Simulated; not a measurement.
**Single-point calculation, with input and output: CH4BMgSi (charge +1)**

System: CH4BMgSi, charge +1.
Method: RKS B3LYP-D4/def2-TZVPP.

The geometry comes from this level: PBE0-D4/def2-TZVP.

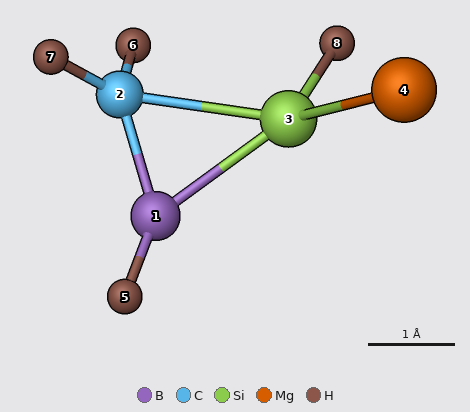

**Figure 1.** The structure as given in the input (ball-and-stick view, seen at a tilt; atoms are numbered from 1 in the order of the input). Sticks mark near contacts. Bond lengths as drawn: B–C 1.49 Å, B–H 1.18 Å, B–Si 1.93 Å, C–H 1.09 to 1.10 Å, C–Si 1.99 Å, H–Si 1.48 Å and Mg–Si 2.59 Å.

Input
```yaml
crystal:
  periodic: [false, false, false]
  atoms:
    - {symbol: B, position_ang: [0.605890, 0.334185, -0.555969]}
    - {symbol: C, position_ang: [0.551638, 0.259245, 0.931953]}
    - {symbol: Si, position_ang: [-0.580660, -1.082592, -0.010916]}
    - {symbol: Mg, position_ang: [-3.109387, -0.703286, -0.409038]}
    - {symbol: H, position_ang: [0.648117, 1.174660, -1.385904]}
    - {symbol: H, position_ang: [0.968763, -0.564005, 1.521914]}
    - {symbol: H, position_ang: [0.454210, 1.154105, 1.545282]}
    - {symbol: H, position_ang: [-0.409203, -2.345924, 0.743787]}
basis:
  gaussian: {orbitals: def2-TZVPP}
total_charge: 1
hamiltonian: {xc: {name: B3LYP}, dispersion: d4}
```

Run as:
```bash
dft run in.yaml --threads 2 --pin off --events-out ev --progress --plain --max-ram 4352MiB
```

The program's output
```
Functional definition: B3LYP
  name "B3LYP"
  cite "Stephens, Devlin, Chabalowski & Frisch, J. Phys. Chem. 98, 11623 (1994) doi:10.1021/j100096a001"
  cite "Becke, Phys. Rev. A 38, 3098 (1988) doi:10.1103/PhysRevA.38.3098"
  cite "Lee, Yang & Parr, Phys. Rev. B 37, 785 (1988) doi:10.1103/PhysRevB.37.785"
  cite "Vosko, Wilk & Nusair, Can. J. Phys. 58, 1200 (1980) doi:10.1139/p80-159"
  parameter a0 = 0.2
  parameter ax = 0.72
  parameter ac = 0.81
  exchange = (1 - a0 - ax)*slater_x + ax*b88_x + a0*exact_x
  correlation = (1 - ac)*vwn_rpa_c + ac*lyp_c
1164 factors; their error is unknown
mean field evaluation 1: about -15064.4235 eV, gradient 9.9e1 eV
mean field evaluation 2: about -14766.5957 eV, gradient 2.1e2 eV
mean field evaluation 4: about -15091.7091 eV, gradient 1.9e1 eV
mean field evaluation 8: about -15093.5766 eV, gradient 2.7e-1 eV
mean field evaluation 16: about -15093.5964 eV, gradient 6.8e-4 eV
mean field -15093.59641284 eV, -554.6794373647 hartree, gradient 2.0e-5 eV, S^2 0.000000; 0 other end points of the search recorded, 0 dependent functions left out
reference -15093.59669725 eV, -554.6794478165 hartree; 20, 20 occupied and 172, 172 virtual orbitals, 1164 factors
Total energy: -15093.87847544 eV, -554.6898029741 hartree
```

Results in brief

```csv
quantity,value
outcome,converged
total energy,−15093.8785 eV
mean-field energy,−15093.5967 eV
dispersion energy,−0.2818 eV
SCF solution under orbital rotations,stable
hardware,"2 threads of Intel Xeon @ 2.50GHz, 31 GiB of memory available, shared host"
wall time,3.8 s (CPU time 7.1 s)
peak memory,0.33 GiB
```
